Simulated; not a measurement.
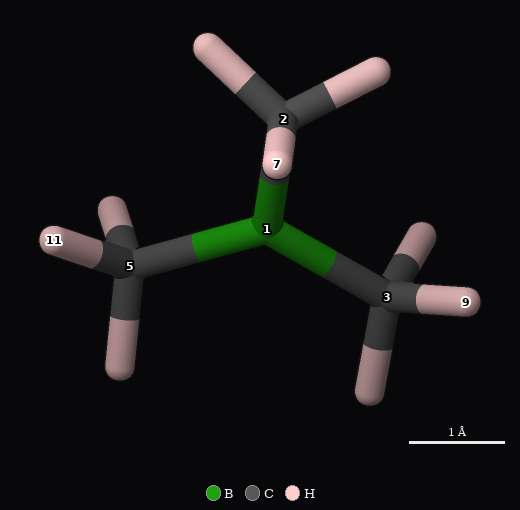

**Figure 1.** The input geometry (stick view, seen at a tilt; atoms are numbered from 1 in the order of the input).

# Nudged elastic band of C₃H₉B

System: C₃H₉B.
Method: RKS CAM-B3LYP-D4/def2-SVP.

Figures and captions count atoms from 1; the log counts them from 0 in places.

### The input
```yaml
crystal:
  periodic: [false, false, false]
  atoms:
    - {symbol: B, position_ang: [-0.014262, 0.019786, -0.019209]}
    - {symbol: C, position_ang: [1.190783, 0.797444, 0.614727]}
    - {symbol: C, position_ang: [-1.372440, -0.069951, 0.760824]}
    - {symbol: H, position_ang: [-1.268803, -0.900225, 1.475690]}
    - {symbol: C, position_ang: [0.164082, -0.700445, -1.400921]}
    - {symbol: H, position_ang: [2.172453, 0.419827, 0.316655]}
    - {symbol: H, position_ang: [1.130383, 1.822279, 0.216669]}
    - {symbol: H, position_ang: [1.149154, 0.890884, 1.702799]}
    - {symbol: H, position_ang: [-1.577254, 0.813711, 1.372274]}
    - {symbol: H, position_ang: [-2.245563, -0.294142, 0.144240]}
    - {symbol: H, position_ang: [0.971164, -0.294802, -2.016301]}
    - {symbol: H, position_ang: [-0.750398, -0.765948, -1.995462]}
    - {symbol: H, position_ang: [0.450901, -1.738417, -1.171885]}
basis:
  gaussian: {orbitals: def2-SVP}
hamiltonian: {xc: {name: CAM-B3LYP}, dispersion: d4}
neb:
  images: 4
  climbing: false
  max_iterations: 40
  initial_path: idpp
  f_tol: 0.1
  final_atoms:
    - {symbol: B, position_ang: [-1.096627, -0.362863, -0.588931]}
    - {symbol: C, position_ang: [1.545428, 0.739895, 1.244147]}
    - {symbol: C, position_ang: [-2.085013, 0.071056, 0.272065]}
    - {symbol: H, position_ang: [0.959259, -0.115877, 1.580053]}
    - {symbol: C, position_ang: [-0.059473, -0.869652, -1.583832]}
    - {symbol: H, position_ang: [2.330724, 0.403193, 0.567760]}
    - {symbol: H, position_ang: [0.897249, 1.449147, 0.729187]}
    - {symbol: H, position_ang: [1.996192, 1.228013, 2.107830]}
    - {symbol: H, position_ang: [-1.877333, 0.590764, 1.201162]}
    - {symbol: H, position_ang: [-3.137927, -0.088757, 0.059335]}
    - {symbol: H, position_ang: [0.535298, -0.068709, -2.028276]}
    - {symbol: H, position_ang: [-0.613271, -1.351021, -2.400469]}
    - {symbol: H, position_ang: [0.605693, -1.625191, -1.159931]}
```

Launch command:
```bash
dft run in.yaml --threads 4 --pin off --events-out ev --progress --plain --max-ram 9574MiB
```

### The program's output
```
Functional definition: CAM-B3LYP
  name "CAM-B3LYP"
  cite "Yanai, Tew & Handy, Chem. Phys. Lett. 393, 51 (2004) doi:10.1016/j.cplett.2004.06.011"
  cite "Iikura, Tsuneda, Yanai & Hirao, J. Chem. Phys. 115, 3540 (2001) doi:10.1063/1.1383587"
  cite "Becke, Phys. Rev. A 38, 3098 (1988) doi:10.1103/PhysRevA.38.3098"
  cite "Lee, Yang & Parr, Phys. Rev. B 37, 785 (1988) doi:10.1103/PhysRevB.37.785"
  cite "Vosko, Wilk & Nusair, Can. J. Phys. 58, 1200 (1980) doi:10.1139/p80-159"
  parameter alpha = 0.19
  parameter beta = 0.46
  parameter omega = 0.33/bohr
  parameter ac = 0.81
  # Exact exchange under (alpha + beta erf(omega r))/r, Becke's under what is left of 1/r.
  exchange = (1 - alpha - beta)*b88_x + beta*b88_x_sr(omega) + alpha*exact_x + beta*exact_x_lr(omega)
  correlation = (1 - ac)*vwn5_c + ac*lyp_c
1154 factors; integrals over basis functions are off by at most 3.3e-4 eV
373 factors; integrals over basis functions are off by at most 4.8e-7 eV
mean field evaluation 1: about -3921.7548 eV, gradient 5.6e1 eV
mean field evaluation 2: about -3924.0896 eV, gradient 4.6e1 eV
mean field evaluation 4: about -3929.2791 eV, gradient 6.1e-1 eV
mean field evaluation 8: about -3929.2775 eV, gradient 3.1e-3 eV
mean field -3929.27746140 eV, -144.3982833466 hartree, gradient 1.4e-5 eV, S^2 0.000000; 0 other end points of the search recorded, 0 dependent functions left out
the calculation of the forces begins
reference -3929.27757282 eV, -144.3982874411 hartree; 16, 16 occupied and 85, 85 virtual orbitals, 1154 factors
1152 factors; integrals over basis functions are off by at most 9.8e-4 eV
373 factors; integrals over basis functions are off by at most 5.6e-7 eV
mean field evaluation 16: about -3920.5768 eV, gradient 5.1e1 eV
mean field -3927.26238431 eV, -144.3242306292 hartree, gradient 1.4e-5 eV, S^2 0.000000; 0 other end points of the search recorded, 0 dependent functions left out
[... from here on the field's lines of each further geometry are left out, up to the last ...]
WARN: NEB end point (image 0): max|allowed force component| = 2.651e-1 eV/Å (the criterion of neb.relax_end_points is 2.000e-2). That is over neb.f_tol: it is no minimum, so the barrier can be far off. Relax it first
WARN: NEB end point (image 5): max|allowed force component| = 2.806e-1 eV/Å (the criterion of neb.relax_end_points is 2.000e-2). That is over neb.f_tol: it is no minimum, so the barrier can be far off. Relax it first
NEB iter   1: max|band force component| = 3.563e0 eV/Å  barrier→ = 6.4623 eV  barrier← = 4.4349 eV  Δτ_max = 0.2000 Å  (162 SCF iters)
NEB iter   2: max|band force component| = 3.643e0 eV/Å  barrier→ = 5.1101 eV  barrier← = 3.0827 eV  Δτ_max = 0.2000 Å  (125 SCF iters)
NEB iter   3: max|band force component| = 7.359e0 eV/Å  barrier→ = 4.0635 eV  barrier← = 2.0361 eV  Δτ_max = 0.1020 Å  (117 SCF iters)
NEB iter   4: max|band force component| = 2.803e0 eV/Å  barrier→ = 3.6053 eV  barrier← = 1.5778 eV  Δτ_max = 0.2000 Å  (109 SCF iters)
NEB iter   5: max|band force component| = 1.864e0 eV/Å  barrier→ = 2.9022 eV  barrier← = 0.8747 eV  Δτ_max = 0.2000 Å  (114 SCF iters)
NEB iter   6: max|band force component| = 2.604e0 eV/Å  barrier→ = 3.4806 eV  barrier← = 1.4532 eV  Δτ_max = 0.1030 Å  (117 SCF iters)
NEB iter   7: max|band force component| = 9.295e-1 eV/Å  barrier→ = 3.1019 eV  barrier← = 1.0744 eV  Δτ_max = 0.1494 Å  (108 SCF iters)
NEB iter   8: max|band force component| = 5.140e-1 eV/Å  barrier→ = 2.7890 eV  barrier← = 0.7616 eV  Δτ_max = 0.1043 Å  (114 SCF iters)
NEB iter   9: max|band force component| = 2.223e-1 eV/Å  barrier→ = 2.6932 eV  barrier← = 0.6658 eV  Δτ_max = 0.0686 Å  (101 SCF iters)
NEB iter  10: max|band force component| = 1.469e-1 eV/Å  barrier→ = 2.6177 eV  barrier← = 0.5903 eV  Δτ_max = 0.0799 Å  (102 SCF iters)
the calculation of the forces begins
reference -3926.61575942 eV, -144.3004676031 hartree; 16, 16 occupied and 85, 85 virtual orbitals, 1154 factors
these checks for a lower state are left out or cut short: stability, starts, cluster_reference, orbital_swaps, neighbouring_geometries, increment
1154 factors; integrals over basis functions are off by at most 7.2e-4 eV
373 factors; integrals over basis functions are off by at most 5.3e-7 eV
mean field -3926.61400647 eV, -144.3004031831 hartree, gradient 1.8e-6 eV, S^2 0.000000; 0 other end points of the search recorded, 0 dependent functions left out
the calculation of the forces begins
reference -3926.61411903 eV, -144.3004073196 hartree; 16, 16 occupied and 85, 85 virtual orbitals, 1154 factors
NEB iter  11: max|band force component| = 8.785e-2 eV/Å  barrier→ = 2.5749 eV  barrier← = 0.5474 eV  highest movable image's point: of a kind that is not told: the force calls were inconclusive, a negative curvature could not be distinguished from the path's own, the only one lies far off the path, or fixed occupations may fill a level only in part  Δτ_max = 0.0000 Å  (605 SCF iters)
```

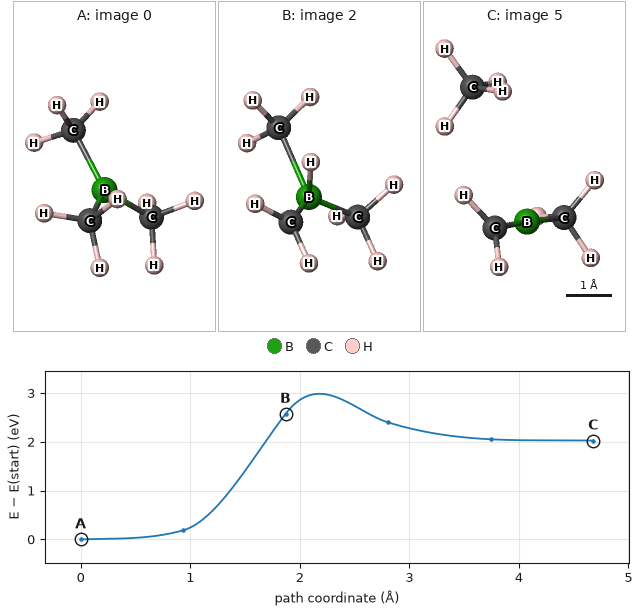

**Figure 2.** Images of the last band (counted from 0; ball-and-stick, seen at an oblique angle) above the energy along the path; the line is a cubic interpolation that uses the forces. The highest image is number 2, 2.575 eV above the start and 0.547 eV above the end; the end lies 2.027 eV above the start. The path is 4.68 Å long. The band converged in 11 iterations. The end points carry forces over 0.1 eV/Å, so they aren't fully relaxed minima and the barriers are approximate.

```
Total energy: -3926.87026448 eV, -144.3098204916 hartree
Atom 0 at    -0.253539     0.063942    -0.140410 Å, force     1.166540     0.437543     0.565596 eV/Å
Atom 1 at     1.089742     0.495919     0.881627 Å, force    -0.270973     0.105644    -0.584651 eV/Å
Atom 2 at    -1.577294     0.279535     0.485618 Å, force     0.666923    -0.069931     0.250728 eV/Å
Atom 3 at    -0.411402    -0.353449     1.090041 Å, force    -2.119787    -0.691582     0.064351 eV/Å
Atom 4 at     0.162708    -0.685610    -1.471288 Å, force     0.014813     0.064676     0.099255 eV/Å
Atom 5 at     1.934114    -0.211993     0.816966 Å, force    -0.198704     0.053461    -0.249759 eV/Å
Atom 6 at     1.346056     1.408858     0.345013 Å, force     0.582770     0.417505    -0.091827 eV/Å
Atom 7 at     1.022157     0.788740     1.955639 Å, force    -0.527257    -0.206687    -0.477486 eV/Å
Atom 8 at    -1.716406     0.842201     1.410627 Å, force     0.072739     0.252779     0.038941 eV/Å
Atom 9 at    -2.549971    -0.036480     0.048339 Å, force     0.623644    -0.419555     0.249465 eV/Å
Atom 10 at     0.867962    -0.029849    -2.009830 Å, force     0.047817    -0.067859    -0.050302 eV/Å
Atom 11 at    -0.633462    -0.956441    -2.183736 Å, force    -0.102634     0.112724     0.223955 eV/Å
Atom 12 at     0.719535    -1.605374    -1.228507 Å, force     0.044109     0.011282    -0.038266 eV/Å
Dipole moment:     0.001753    -0.024920     0.143684 e Å
```

### The last band as extended XYZ (Å, eV, eV/Å)
```
13
Properties=species:S:1:pos:R:3:forces:R:3 image=0 energy=-3929.44504
B    -0.0143    0.0198   -0.0192   -0.0021  -0.0008  -0.0012
C     1.1908    0.7974    0.6147   -0.0800  -0.0800  -0.0292
C    -1.3724   -0.0700    0.7608    0.0899   0.0194  -0.0726
H    -1.2688   -0.9002    1.4757    0.0487  -0.1828   0.1452
C     0.1641   -0.7004   -1.4009   -0.0174   0.0718   0.0913
H     2.1725    0.4198    0.3167    0.2339  -0.0993  -0.0764
H     1.1304    1.8223    0.2167   -0.0365   0.2094  -0.0999
H     1.1492    0.8909    1.7028   -0.0168   0.0184   0.2651
H    -1.5773    0.8137    1.3723   -0.0398   0.2164   0.1423
H    -2.2456   -0.2941    0.1442   -0.2095  -0.0542  -0.1604
H     0.9712   -0.2948   -2.0163    0.1981   0.1044  -0.1434
H    -0.7504   -0.7659   -1.9955   -0.2305  -0.0075  -0.1377
H     0.4509   -1.7384   -1.1719    0.0619  -0.2150   0.0770
13
Properties=species:S:1:pos:R:3:forces:R:3 image=1 energy=-3929.25840
B    -0.0942    0.0887   -0.0888    0.1932   0.0213   0.0778
C     1.1500    0.6499    0.7131   -0.0171   0.0618  -0.1039
C    -1.4478    0.1025    0.6599    0.0937  -0.1261   0.0969
H    -1.0255   -0.7109    1.2979   -0.6052  -0.3377   0.2103
C     0.1618   -0.6705   -1.4471    0.0335   0.0970  -0.0105
H     2.0302   -0.0090    0.6456    0.0486   0.0625  -0.0709
H     1.4264    1.6049    0.2375    0.1555   0.0993  -0.0350
H     0.9605    0.8682    1.7773   -0.0607  -0.0204  -0.1008
H    -1.6305    0.9097    1.3812    0.0300   0.1262  -0.0928
H    -2.3780   -0.2302    0.1772    0.1564  -0.0241  -0.0082
H     0.8091   -0.0517   -2.0911    0.0196  -0.0201  -0.0527
H    -0.7194   -0.9757   -2.0306   -0.0413   0.0567   0.0965
H     0.7575   -1.5759   -1.2321   -0.0061   0.0037  -0.0068
13
Properties=species:S:1:pos:R:3:forces:R:3 image=2 energy=-3926.87015
B    -0.2535    0.0639   -0.1404    1.1665   0.4375   0.5656
C     1.0897    0.4959    0.8816   -0.2710   0.1056  -0.5847
C    -1.5773    0.2795    0.4856    0.6669  -0.0699   0.2507
H    -0.4114   -0.3534    1.0900   -2.1198  -0.6916   0.0644
C     0.1627   -0.6856   -1.4713    0.0148   0.0647   0.0993
H     1.9341   -0.2120    0.8170   -0.1987   0.0535  -0.2498
H     1.3461    1.4089    0.3450    0.5828   0.4175  -0.0918
H     1.0222    0.7887    1.9556   -0.5273  -0.2067  -0.4775
H    -1.7164    0.8422    1.4106    0.0727   0.2528   0.0389
H    -2.5500   -0.0365    0.0483    0.6236  -0.4196   0.2495
H     0.8680   -0.0298   -2.0098    0.0478  -0.0679  -0.0503
H    -0.6335   -0.9564   -2.1837   -0.1026   0.1127   0.2240
H     0.7195   -1.6054   -1.2285    0.0441   0.0113  -0.0383
13
Properties=species:S:1:pos:R:3:forces:R:3 image=3 energy=-3927.04492
B    -0.6076   -0.0308   -0.3530   -0.3581  -0.1245  -0.2068
C     1.1340    0.3669    1.1331    0.0359  -0.0372   0.2355
C    -1.7509    0.3967    0.3313   -0.0780   0.0255  -0.0838
H     0.1591   -0.1918    1.1008    0.4908   0.1216   0.0261
C     0.1882   -0.6878   -1.5015   -0.0116   0.0018  -0.0198
H     1.9425   -0.3531    0.9781    0.0962  -0.0327   0.0641
H     1.2406    1.2069    0.4365   -0.1488  -0.0874  -0.0060
H     1.1291    0.7608    2.1558    0.1655   0.0626   0.1003
H    -1.7750    0.8607    1.3183   -0.0600  -0.0499  -0.0171
H    -2.7210    0.2598   -0.1511   -0.1437   0.1178  -0.0596
H     0.9476   -0.0347   -1.9568   -0.0094   0.0271   0.0099
H    -0.5563   -0.9202   -2.2810    0.0251  -0.0241  -0.0408
H     0.6699   -1.6334   -1.2104   -0.0038  -0.0007  -0.0022
13
Properties=species:S:1:pos:R:3:forces:R:3 image=4 energy=-3927.39143
B    -0.9049   -0.0737   -0.6437   -0.0336   0.0059  -0.0049
C     1.2903    0.3063    1.3771    0.0550  -0.0310  -0.0142
C    -1.9236    0.4767    0.1163   -0.0422   0.0254  -0.0531
H     0.3589   -0.2736    1.3705   -0.0162   0.0012   0.0620
C     0.1123   -0.7098   -1.5910    0.0039  -0.0152  -0.0274
H     2.1243   -0.3670    1.1394    0.0505   0.0549   0.0238
H     1.2386    1.1133    0.6332    0.0121  -0.0208   0.0343
H     1.4268    0.7429    2.3741    0.0401  -0.0009   0.0217
H    -1.8009    0.9299    1.1019   -0.0073  -0.0231  -0.0252
H    -2.9416    0.4914   -0.2865   -0.0356   0.0088   0.0124
H     0.9012   -0.0127   -1.9104   -0.0249   0.0019  -0.0079
H    -0.4557   -1.0007   -2.4924    0.0129  -0.0051  -0.0376
H     0.5745   -1.6228   -1.1884   -0.0147  -0.0020   0.0160
13
Properties=species:S:1:pos:R:3:forces:R:3 image=5 energy=-3927.41760
B    -0.9943   -0.0285   -0.8316    0.0104   0.0005   0.0090
C     1.3669    0.2403    1.5992   -0.0042  -0.0022   0.0018
C    -2.0078    0.6114   -0.1461    0.1087  -0.0711  -0.0778
H     0.5260   -0.4433    1.7196   -0.2191  -0.1746   0.0295
C     0.0765   -0.7452   -1.6454   -0.0691   0.0486   0.0629
H     2.1724   -0.2608    1.0629    0.2122  -0.1339  -0.1476
H     1.0471    1.1206    1.0414   -0.0879   0.2304  -0.1514
H     1.7230    0.5484    2.5819    0.0927   0.0794   0.2605
H    -1.8874    1.0116    0.8548    0.0572   0.1046   0.2806
H    -2.9933    0.7486   -0.5813   -0.2686   0.0294  -0.1376
H     0.9357   -0.1115   -1.8754    0.2074   0.1681  -0.0503
H    -0.3855   -1.0216   -2.6022   -0.1163  -0.0529  -0.2058
H     0.4208   -1.6702   -1.1777    0.0766  -0.2262   0.1263
```

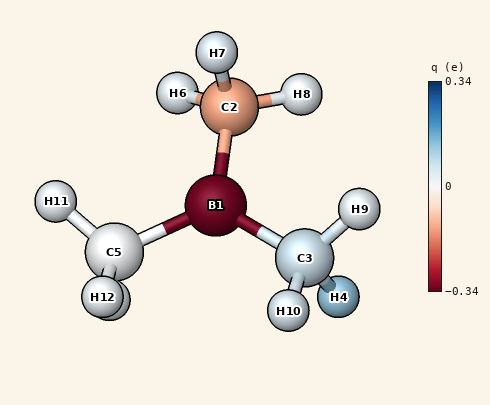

**Figure 3.** Mulliken charges, as the colour of each atom (ball-and-stick view, seen at a tilt; atoms are numbered from 1 in the order of the input). By element: B −0.33, C −0.13 to +0.07 and H +0.02 to +0.13 e.

### Key numbers

| quantity | value |
| --- | --- |
| outcome | converged |
| highest image above the start | 2.575 eV |
| highest image above the end | 0.547 eV |
| dipole moment (one image of the band) | 0.70 D |
| hardware | 4 threads of Arm Neoverse V1, 23 GiB of memory available, shared host |
| wall time | 86 s (CPU time 5.3 min) |
| peak memory | 0.54 GiB |
